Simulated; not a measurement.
# TiH (quartet): r2SCAN, PBE0 over a scan of the distance Ti1–H2, def2-TZVP

How well do these functionals follow the top wave-function level for TiH (quartet) over a scan of the distance Ti1–H2?

Computed with an electronic-structure code, Gaussian basis. Level: def2-TZVP, all electrons in the functionals.

To be run: r2SCAN, PBE0, at 1.428 Å; 1.571 Å; 1.754 Å; 1.935 Å; 2.141 Å; 2.398 Å; 2.854 Å; 3.245 Å; 3.912 Å; 4.635 Å; 5.850 Å.

47 further runs of the same task are left out: 33 for a known fault of the program, 12 that didn't finish, 2 set aside as unsound or not needed. Runs told in other sessions of the task aren't counted.

### 1 The system

The geometry derives from a PBE0/def2-TZVP stationary point (not a proven minimum). One bond is set to the value named and the two fragments are kept rigid.

2 atoms, charge 0, spin multiplicity 4.

Atoms are counted from 1 here; the program's logs count them from 0.

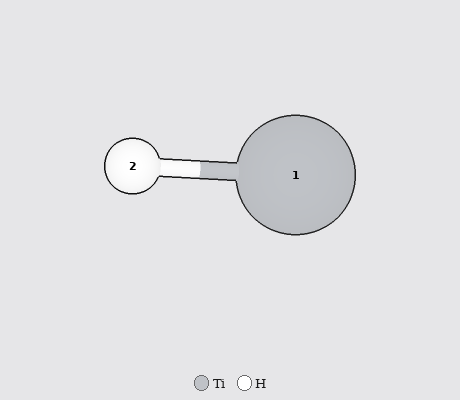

The geometry (titanium light grey, hydrogen white); atoms are numbered from 1 in the order of the file.

No dispersion term is added.

The geometry shown and the zero of energy belong to the point 1.754 Å. The yardstick, FCI, and other wave-function levels (R restricted, U unrestricted, valence and pair active spaces) come from earlier runs.

### 2 r2SCAN, 1.428 Å

in.yaml

```yaml
crystal:
  periodic: [false, false, false]
  atoms:
    - {symbol: Ti, position_ang: [0.000000, 0.000000, 0.000000]}
    - {symbol: H, position_ang: [0.000000, 0.000000, 1.428000]}
basis:
  gaussian: {orbitals: def2-TZVP}
magnetization: {spin_polarized: true, initial_magnetization: 3}
hamiltonian: {xc: {name: r2SCAN}}
output: {forces: true}
```

Command:

```bash
$ dft run in.yaml --threads 1 --pin off --events-out ev --progress --plain --max-ram 2393MiB
```

What it wrote:

```text
Functional definition: r2SCAN
  name "r2SCAN"
  cite "Furness, Kaplan, Ning, Perdew & Sun, J. Phys. Chem. Lett. 11, 8208 (2020) doi:10.1021/acs.jpclett.0c02405"
  cite "Furness, Kaplan, Ning, Perdew & Sun, J. Phys. Chem. Lett. 11, 9248 (2020) doi:10.1021/acs.jpclett.0c03077"
  parent r2scan
  parameter k0 = 0.174
  parameter k1 = 0.065
  parameter a1 = 4.9479
  exchange = r2scan_x(k0 = k0, k1 = k1, a1 = a1)
  correlation = r2scan_c
457 factors; their error is unknown
mean field evaluation 1: about -23117.0755 eV, gradient 4.6e1 eV
mean field evaluation 2: about -23079.3313 eV, gradient 9.0e1 eV
mean field evaluation 4: about -23123.5572 eV, gradient 2.3e1 eV
mean field evaluation 8: about -23125.9834 eV, gradient 1.0e-1 eV
mean field evaluation 16: about -23125.9797 eV, gradient 6.1e-3 eV
mean field evaluation 32: about -23125.5239 eV, gradient 1.0e1 eV
mean field evaluation 64: about -23126.4600 eV, gradient 2.6e-2 eV
mean field evaluation 96: about -23125.9890 eV, gradient 4.4e-5 eV
mean field evaluation 128: about -23126.4435 eV, gradient 1.2e0 eV
mean field evaluation 160: about -23126.4149 eV, gradient 1.9e0 eV
mean field -23126.57922384 eV, -849.8861107177 hartree, gradient 1.3e-5 eV, S^2 3.762287; 21 other end points of the search recorded, 0 dependent functions left out
the calculation of the forces begins
reference -23126.57924649 eV, -849.8861115501 hartree; 13, 10 occupied and 38, 41 virtual orbitals, 457 factors
Total energy: -23126.57924649 eV, -849.8861115501 hartree
Atom 0 at     0.000000     0.000000     0.000000 Å, force     0.000000    -0.000001    -5.429862 eV/Å
Atom 1 at     0.000000     0.000000     1.428000 Å, force    -0.000000     0.000001     5.429862 eV/Å
Dipole moment:     0.000022     0.000040    -0.490847 e Å
```

Wall time 35 s (1 thread of Arm Neoverse V1, shared host).

From the report: ⟨S²⟩ of the determinant 3.762 (pure quartet: 3.75).

### 3 r2SCAN, 1.571 Å

Edit in.yaml of step 2 so:

```diff
@@ -4,3 +4,3 @@
     - {symbol: Ti, position_ang: [0.000000, 0.000000, 0.000000]}
-    - {symbol: H, position_ang: [0.000000, 0.000000, 1.428000]}
+    - {symbol: H, position_ang: [0.000000, 0.000000, 1.571000]}
 basis:
```

Same command.

What it wrote, shortened:

```text
Functional definition: r2SCAN
  name "r2SCAN"
  cite "Furness, Kaplan, Ning, Perdew & Sun, J. Phys. Chem. Lett. 11, 8208 (2020) doi:10.1021/acs.jpclett.0c02405"
  cite "Furness, Kaplan, Ning, Perdew & Sun, J. Phys. Chem. Lett. 11, 9248 (2020) doi:10.1021/acs.jpclett.0c03077"
  parent r2scan
[...]
457 factors; their error is unknown
[...]
mean field -23127.11474742 eV, -849.9057908464 hartree, gradient 3.6e-6 eV, S^2 3.766056; 19 other end points of the search recorded, 0 dependent functions left out
[...]
reference -23127.11477059 eV, -849.9057916978 hartree; 13, 10 occupied and 38, 41 virtual orbitals, 457 factors
Total energy: -23127.11477059 eV, -849.9057916978 hartree
Atom 0 at     0.000000     0.000000     0.000000 Å, force     0.000000     0.000001    -2.305414 eV/Å
Atom 1 at     0.000000     0.000000     1.571000 Å, force    -0.000000    -0.000001     2.305414 eV/Å
Dipole moment:    -0.000000    -0.000089    -0.563836 e Å
```

Run time: 38 s. Hardware: 1 thread of Arm Neoverse V1, shared host.

From the report: ⟨S²⟩ of the determinant 3.766 (pure quartet: 3.75).

### 4 r2SCAN, 1.754 Å

Edit in.yaml of step 3 so:

```diff
@@ -4,3 +4,3 @@
     - {symbol: Ti, position_ang: [0.000000, 0.000000, 0.000000]}
-    - {symbol: H, position_ang: [0.000000, 0.000000, 1.571000]}
+    - {symbol: H, position_ang: [0.000000, 0.000000, 1.753968]}
 basis:
```

Launched as before.

What it wrote, shortened:

```text
Functional definition: r2SCAN
  name "r2SCAN"
  cite "Furness, Kaplan, Ning, Perdew & Sun, J. Phys. Chem. Lett. 11, 8208 (2020) doi:10.1021/acs.jpclett.0c02405"
  cite "Furness, Kaplan, Ning, Perdew & Sun, J. Phys. Chem. Lett. 11, 9248 (2020) doi:10.1021/acs.jpclett.0c03077"
  parent r2scan
[...]
457 factors; their error is unknown
[...]
mean field -23127.30269148 eV, -849.9126976630 hartree, gradient 1.3e-5 eV, S^2 3.772344; 16 other end points of the search recorded, 0 dependent functions left out
[...]
reference -23127.30271541 eV, -849.9126985424 hartree; 13, 10 occupied and 38, 41 virtual orbitals, 457 factors
Total energy: -23127.30271541 eV, -849.9126985424 hartree
Atom 0 at     0.000000     0.000000     0.000000 Å, force     0.000003    -0.000001     0.004883 eV/Å
Atom 1 at     0.000000     0.000000     1.753968 Å, force    -0.000003     0.000001    -0.004883 eV/Å
Dipole moment:    -0.000090     0.000089    -0.660800 e Å
```

Wall time 38 s (1 thread of Arm Neoverse V1, shared host).

From the report: ⟨S²⟩ of the determinant 3.772 (pure quartet: 3.75).

### 5 r2SCAN, 1.935 Å

Edit in.yaml of step 4 so:

```diff
@@ -4,3 +4,3 @@
     - {symbol: Ti, position_ang: [0.000000, 0.000000, 0.000000]}
-    - {symbol: H, position_ang: [0.000000, 0.000000, 1.753968]}
+    - {symbol: H, position_ang: [0.000000, 0.000000, 1.935000]}
 basis:
```

Same command.

What it wrote, shortened:

```text
Functional definition: r2SCAN
  name "r2SCAN"
  cite "Furness, Kaplan, Ning, Perdew & Sun, J. Phys. Chem. Lett. 11, 8208 (2020) doi:10.1021/acs.jpclett.0c02405"
  cite "Furness, Kaplan, Ning, Perdew & Sun, J. Phys. Chem. Lett. 11, 9248 (2020) doi:10.1021/acs.jpclett.0c03077"
  parent r2scan
[...]
457 factors; their error is unknown
[...]
mean field -23127.18387864 eV, -849.9083313716 hartree, gradient 1.9e-6 eV, S^2 3.781869; 19 other end points of the search recorded, 0 dependent functions left out
[...]
reference -23127.18390315 eV, -849.9083322726 hartree; 13, 10 occupied and 38, 41 virtual orbitals, 457 factors
Total energy: -23127.18390315 eV, -849.9083322726 hartree
Atom 0 at     0.000000     0.000000     0.000000 Å, force    -0.000000     0.000000     1.169508 eV/Å
Atom 1 at     0.000000     0.000000     1.935000 Å, force     0.000000    -0.000000    -1.169508 eV/Å
Dipole moment:     0.000048    -0.000090    -0.757961 e Å
```

It took 37 s on 1 thread of Arm Neoverse V1, shared host.

From the report: ⟨S²⟩ of the determinant 3.782 (pure quartet: 3.75).

From 1.754 Å: +2.7 kcal/mol.

### 6 r2SCAN, 2.141 Å

Edit in.yaml of step 5 so:

```diff
@@ -4,3 +4,3 @@
     - {symbol: Ti, position_ang: [0.000000, 0.000000, 0.000000]}
-    - {symbol: H, position_ang: [0.000000, 0.000000, 1.935000]}
+    - {symbol: H, position_ang: [0.000000, 0.000000, 2.141000]}
 basis:
```

Same command.

What it wrote, shortened:

```text
Functional definition: r2SCAN
  name "r2SCAN"
  cite "Furness, Kaplan, Ning, Perdew & Sun, J. Phys. Chem. Lett. 11, 8208 (2020) doi:10.1021/acs.jpclett.0c02405"
  cite "Furness, Kaplan, Ning, Perdew & Sun, J. Phys. Chem. Lett. 11, 9248 (2020) doi:10.1021/acs.jpclett.0c03077"
  parent r2scan
[...]
457 factors; their error is unknown
[...]
mean field -23126.87468861 eV, -849.8969688476 hartree, gradient 9.1e-6 eV, S^2 3.801773; 19 other end points of the search recorded, 0 dependent functions left out
[...]
reference -23126.87471364 eV, -849.8969697675 hartree; 13, 10 occupied and 38, 41 virtual orbitals, 457 factors
Total energy: -23126.87471364 eV, -849.8969697675 hartree
Atom 0 at     0.000000     0.000000     0.000000 Å, force     0.000000    -0.000001     1.733629 eV/Å
Atom 1 at     0.000000     0.000000     2.141000 Å, force    -0.000000     0.000001    -1.733629 eV/Å
Dipole moment:     0.000000     0.000123    -0.864033 e Å
```

Wall time 38 s (1 thread of Arm Neoverse V1, shared host).

From the report: ⟨S²⟩ of the determinant 3.802 (pure quartet: 3.75).

From 1.754 Å: +9.9 kcal/mol.

### 7 r2SCAN, 2.398 Å

in.yaml

```yaml
crystal:
  periodic: [false, false, false]
  atoms:
    - {symbol: Ti, position_ang: [0.000000, 0.000000, 0.000000]}
    - {symbol: H, position_ang: [0.000000, 0.000000, 2.398000]}
basis:
  gaussian: {orbitals: def2-TZVP}
magnetization: {spin_polarized: true, initial_magnetization: 3}
hamiltonian: {xc: {name: r2SCAN}}
```

The command is unchanged.

What it wrote, shortened:

```text
Functional definition: r2SCAN
  name "r2SCAN"
  cite "Furness, Kaplan, Ning, Perdew & Sun, J. Phys. Chem. Lett. 11, 8208 (2020) doi:10.1021/acs.jpclett.0c02405"
  cite "Furness, Kaplan, Ning, Perdew & Sun, J. Phys. Chem. Lett. 11, 9248 (2020) doi:10.1021/acs.jpclett.0c03077"
  parent r2scan
[...]
457 factors; their error is unknown
[...]
mean field -23126.40591877 eV, -849.8797418739 hartree, gradient 5.6e-6 eV, S^2 3.860107; 11 other end points of the search recorded, 0 dependent functions left out
reference -23126.40594391 eV, -849.8797427976 hartree; 13, 10 occupied and 38, 41 virtual orbitals, 457 factors
Total energy: -23126.40594391 eV, -849.8797427976 hartree
```

Run time: 37 s. Hardware: 1 thread of Arm Neoverse V1, shared host.

From the report: ⟨S²⟩ of the determinant 3.860 (pure quartet: 3.75).

From 1.754 Å: +20.7 kcal/mol.

### 8 r2SCAN, 2.854 Å

Edit in.yaml of step 7 so:

```diff
@@ -4,3 +4,3 @@
     - {symbol: Ti, position_ang: [0.000000, 0.000000, 0.000000]}
-    - {symbol: H, position_ang: [0.000000, 0.000000, 2.398000]}
+    - {symbol: H, position_ang: [0.000000, 0.000000, 2.854000]}
 basis:
```

Launched as before.

What it wrote, shortened:

```text
Functional definition: r2SCAN
  name "r2SCAN"
  cite "Furness, Kaplan, Ning, Perdew & Sun, J. Phys. Chem. Lett. 11, 8208 (2020) doi:10.1021/acs.jpclett.0c02405"
  cite "Furness, Kaplan, Ning, Perdew & Sun, J. Phys. Chem. Lett. 11, 9248 (2020) doi:10.1021/acs.jpclett.0c03077"
  parent r2scan
[...]
457 factors; their error is unknown
[...]
mean field -23125.67954195 eV, -849.8530480180 hartree, gradient 9.6e-6 eV, S^2 4.125654; 0 other end points of the search recorded, 0 dependent functions left out
reference -23125.67956698 eV, -849.8530489380 hartree; 13, 10 occupied and 38, 41 virtual orbitals, 457 factors
Total energy: -23125.67956698 eV, -849.8530489380 hartree
```

It took 33 s on 1 thread of Arm Neoverse V1, shared host.

From the report: ⟨S²⟩ of the determinant 4.126 (pure quartet: 3.75).

From 1.754 Å: +37.4 kcal/mol.

### 9 r2SCAN, 3.245 Å

Edit in.yaml of step 8 so:

```diff
@@ -4,3 +4,3 @@
     - {symbol: Ti, position_ang: [0.000000, 0.000000, 0.000000]}
-    - {symbol: H, position_ang: [0.000000, 0.000000, 2.854000]}
+    - {symbol: H, position_ang: [0.000000, 0.000000, 3.245000]}
 basis:
```

Same command.

What it wrote, shortened:

```text
Functional definition: r2SCAN
  name "r2SCAN"
  cite "Furness, Kaplan, Ning, Perdew & Sun, J. Phys. Chem. Lett. 11, 8208 (2020) doi:10.1021/acs.jpclett.0c02405"
  cite "Furness, Kaplan, Ning, Perdew & Sun, J. Phys. Chem. Lett. 11, 9248 (2020) doi:10.1021/acs.jpclett.0c03077"
  parent r2scan
[...]
457 factors; their error is unknown
[...]
mean field -23125.28864127 eV, -849.8386826830 hartree, gradient 1.6e-6 eV, S^2 4.351540; 23 other end points of the search recorded, 0 dependent functions left out
reference -23125.28866752 eV, -849.8386836478 hartree; 13, 10 occupied and 38, 41 virtual orbitals, 457 factors
Total energy: -23125.28866752 eV, -849.8386836478 hartree
```

Run time: 79 s. Hardware: 1 thread of Arm Neoverse V1, shared host.

From the report: ⟨S²⟩ of the determinant 4.352 (pure quartet: 3.75). The determinant of r2SCAN (⟨S²⟩ 4.35) is far from a pure spin state, so its energy mixes those of several spin states; that is harmless only where they are near-degenerate.

From 1.754 Å: +46.4 kcal/mol.

### 10 r2SCAN, 3.912 Å

in.yaml

```yaml
crystal:
  periodic: [false, false, false]
  atoms:
    - {symbol: Ti, position_ang: [0.000000, 0.000000, 0.000000]}
    - {symbol: H, position_ang: [0.000000, 0.000000, 3.912000]}
basis:
  gaussian: {orbitals: def2-TZVP}
magnetization: {spin_polarized: true, initial_magnetization: 3}
hamiltonian: {xc: {name: r2SCAN}}
output: {forces: true}
```

Same command.

What it wrote, shortened:

```text
Functional definition: r2SCAN
  name "r2SCAN"
  cite "Furness, Kaplan, Ning, Perdew & Sun, J. Phys. Chem. Lett. 11, 8208 (2020) doi:10.1021/acs.jpclett.0c02405"
  cite "Furness, Kaplan, Ning, Perdew & Sun, J. Phys. Chem. Lett. 11, 9248 (2020) doi:10.1021/acs.jpclett.0c03077"
  parent r2scan
[...]
457 factors; their error is unknown
[...]
mean field -23124.94223796 eV, -849.8259525963 hartree, gradient 1.1e-7 eV, S^2 4.546546; 32 other end points of the search recorded, 0 dependent functions left out
[...]
reference -23124.94226038 eV, -849.8259534203 hartree; 13, 10 occupied and 38, 41 virtual orbitals, 457 factors
Total energy: -23124.94226038 eV, -849.8259534203 hartree
Atom 0 at     0.000000     0.000000     0.000000 Å, force     0.000000    -0.000000     0.330766 eV/Å
Atom 1 at     0.000000     0.000000     3.912000 Å, force    -0.000000    -0.000000    -0.330766 eV/Å
Dipole moment:     0.000146    -0.000000    -0.612724 e Å
```

Wall time 2.2 min (1 thread of Arm Neoverse V1, shared host).

From the report: ⟨S²⟩ of the determinant 4.547 (pure quartet: 3.75). The determinant of r2SCAN (⟨S²⟩ 4.55) is far from a pure spin state, so its energy mixes those of several spin states; that is harmless only where they are near-degenerate.

From 1.754 Å: +54.4 kcal/mol.

### 11 r2SCAN, 4.635 Å

in.yaml

```yaml
crystal:
  periodic: [false, false, false]
  atoms:
    - {symbol: Ti, position_ang: [0.000000, 0.000000, 0.000000]}
    - {symbol: H, position_ang: [0.000000, 0.000000, 4.635000]}
basis:
  gaussian: {orbitals: def2-TZVP}
magnetization: {spin_polarized: true, initial_magnetization: 3}
hamiltonian: {xc: {name: r2SCAN}}
```

Launched as before.

What it wrote, shortened:

```text
Functional definition: r2SCAN
  name "r2SCAN"
  cite "Furness, Kaplan, Ning, Perdew & Sun, J. Phys. Chem. Lett. 11, 8208 (2020) doi:10.1021/acs.jpclett.0c02405"
  cite "Furness, Kaplan, Ning, Perdew & Sun, J. Phys. Chem. Lett. 11, 9248 (2020) doi:10.1021/acs.jpclett.0c03077"
  parent r2scan
[...]
457 factors; their error is unknown
[...]
mean field -23124.78628891 eV, -849.8202215745 hartree, gradient 5.8e-6 eV, S^2 4.633739; 27 other end points of the search recorded, 0 dependent functions left out
reference -23124.78631097 eV, -849.8202223850 hartree; 13, 10 occupied and 38, 41 virtual orbitals, 457 factors
Total energy: -23124.78631097 eV, -849.8202223850 hartree
```

Run time: 2.6 min. Hardware: 1 thread of Arm Neoverse V1, shared host.

From the report: ⟨S²⟩ of the determinant 4.634 (pure quartet: 3.75). The determinant of r2SCAN (⟨S²⟩ 4.63) is far from a pure spin state, so its energy mixes those of several spin states; that is harmless only where they are near-degenerate.

From 1.754 Å: +58.0 kcal/mol.

### 12 r2SCAN, 5.850 Å

Edit in.yaml of step 11 so:

```diff
@@ -4,3 +4,3 @@
     - {symbol: Ti, position_ang: [0.000000, 0.000000, 0.000000]}
-    - {symbol: H, position_ang: [0.000000, 0.000000, 4.635000]}
+    - {symbol: H, position_ang: [0.000000, 0.000000, 5.850000]}
 basis:
```

The command is unchanged.

What it wrote, shortened:

```text
Functional definition: r2SCAN
  name "r2SCAN"
  cite "Furness, Kaplan, Ning, Perdew & Sun, J. Phys. Chem. Lett. 11, 8208 (2020) doi:10.1021/acs.jpclett.0c02405"
  cite "Furness, Kaplan, Ning, Perdew & Sun, J. Phys. Chem. Lett. 11, 9248 (2020) doi:10.1021/acs.jpclett.0c03077"
  parent r2scan
[...]
457 factors; their error is unknown
[...]
mean field -23124.70806687 eV, -849.8173469672 hartree, gradient 2.5e-6 eV, S^2 4.678531; 37 other end points of the search recorded, 0 dependent functions left out
reference -23124.70808973 eV, -849.8173478073 hartree; 13, 10 occupied and 38, 41 virtual orbitals, 457 factors
Total energy: -23124.70808973 eV, -849.8173478073 hartree
```

It took 4.7 min on 1 thread of Arm Neoverse V1, shared host.

From the report: ⟨S²⟩ of the determinant 4.679 (pure quartet: 3.75). The determinant of r2SCAN (⟨S²⟩ 4.68) is far from a pure spin state, so its energy mixes those of several spin states; that is harmless only where they are near-degenerate.

From 1.754 Å: +59.8 kcal/mol.

### 13 PBE0, 1.428 Å

in.yaml

```yaml
crystal:
  periodic: [false, false, false]
  atoms:
    - {symbol: Ti, position_ang: [0.000000, 0.000000, 0.000000]}
    - {symbol: H, position_ang: [0.000000, 0.000000, 1.428000]}
basis:
  gaussian: {orbitals: def2-TZVP}
magnetization: {spin_polarized: true, initial_magnetization: 3}
hamiltonian: {xc: {name: PBE0}}
output: {forces: true, orbitals: {seedname: orbitals}}
```

Launched as before.

What it wrote, shortened:

```text
Functional definition: PBE0
  name "PBE0"
  cite "Adamo & Barone, J. Chem. Phys. 110, 6158 (1999) doi:10.1063/1.478522"
  cite "Perdew, Burke & Ernzerhof, Phys. Rev. Lett. 77, 3865 (1996) doi:10.1103/PhysRevLett.77.3865"
  parent pbe
[...]
452 factors; integrals over basis functions are off by at most 1.3e-3 eV
[...]
mean field -23121.95256464 eV, -849.7160841282 hartree, gradient 1.0e-6 eV, S^2 3.759852; 6 other end points of the search recorded, 0 dependent functions left out
[...]
reference -23121.95259442 eV, -849.7160852227 hartree; 13, 10 occupied and 38, 41 virtual orbitals, 452 factors
Total energy: -23121.95259442 eV, -849.7160852227 hartree
Atom 0 at     0.000000     0.000000     0.000000 Å, force    -0.000000     0.000000    -5.454585 eV/Å
Atom 1 at     0.000000     0.000000     1.428000 Å, force     0.000000    -0.000000     5.454585 eV/Å
Dipole moment:     0.000000    -0.000000    -0.474279 e Å
```

It took 7.5 s on 1 thread of Arm Neoverse V1, shared host.

From the report: ⟨S²⟩ of the determinant 3.760 (pure quartet: 3.75).

### 14 PBE0, 1.571 Å

Edit in.yaml of step 13 so:

```diff
@@ -4,3 +4,3 @@
     - {symbol: Ti, position_ang: [0.000000, 0.000000, 0.000000]}
-    - {symbol: H, position_ang: [0.000000, 0.000000, 1.428000]}
+    - {symbol: H, position_ang: [0.000000, 0.000000, 1.571000]}
 basis:
```

Same command.

What it wrote, shortened:

```text
Functional definition: PBE0
  name "PBE0"
  cite "Adamo & Barone, J. Chem. Phys. 110, 6158 (1999) doi:10.1063/1.478522"
  cite "Perdew, Burke & Ernzerhof, Phys. Rev. Lett. 77, 3865 (1996) doi:10.1103/PhysRevLett.77.3865"
  parent pbe
[...]
454 factors; integrals over basis functions are off by at most 7.5e-4 eV
[...]
mean field -23122.49199773 eV, -849.7359079287 hartree, gradient 5.4e-6 eV, S^2 3.761222; 8 other end points of the search recorded, 0 dependent functions left out
[...]
reference -23122.49202869 eV, -849.7359090662 hartree; 13, 10 occupied and 38, 41 virtual orbitals, 454 factors
Total energy: -23122.49202869 eV, -849.7359090662 hartree
Atom 0 at     0.000000     0.000000     0.000000 Å, force     0.000000     0.000000    -2.331491 eV/Å
Atom 1 at     0.000000     0.000000     1.571000 Å, force    -0.000000    -0.000000     2.331491 eV/Å
Dipole moment:     0.000000    -0.000000    -0.544738 e Å
```

Run time: 7.5 s. Hardware: 1 thread of Arm Neoverse V1, shared host.

From the report: ⟨S²⟩ of the determinant 3.761 (pure quartet: 3.75).

### 15 PBE0, 1.754 Å

Edit in.yaml of step 14 so:

```diff
@@ -4,3 +4,3 @@
     - {symbol: Ti, position_ang: [0.000000, 0.000000, 0.000000]}
-    - {symbol: H, position_ang: [0.000000, 0.000000, 1.571000]}
+    - {symbol: H, position_ang: [0.000000, 0.000000, 1.753968]}
 basis:
```

The command is unchanged.

What it wrote, shortened:

```text
Functional definition: PBE0
  name "PBE0"
  cite "Adamo & Barone, J. Chem. Phys. 110, 6158 (1999) doi:10.1063/1.478522"
  cite "Perdew, Burke & Ernzerhof, Phys. Rev. Lett. 77, 3865 (1996) doi:10.1103/PhysRevLett.77.3865"
  parent pbe
[...]
452 factors; integrals over basis functions are off by at most 1.3e-3 eV
[...]
mean field -23122.68305278 eV, -849.7429290723 hartree, gradient 4.3e-6 eV, S^2 3.763189; 7 other end points of the search recorded, 0 dependent functions left out
[...]
reference -23122.68308450 eV, -849.7429302378 hartree; 13, 10 occupied and 38, 41 virtual orbitals, 452 factors
Total energy: -23122.68308450 eV, -849.7429302378 hartree
Atom 0 at     0.000000     0.000000     0.000000 Å, force     0.000000    -0.000000    -0.000131 eV/Å
Atom 1 at     0.000000     0.000000     1.753968 Å, force    -0.000000     0.000000     0.000131 eV/Å
Dipole moment:     0.000000     0.000000    -0.639877 e Å
```

Wall time 7.5 s (1 thread of Arm Neoverse V1, shared host).

From the report: ⟨S²⟩ of the determinant 3.763 (pure quartet: 3.75).

(Continued in part 2 of 2.)
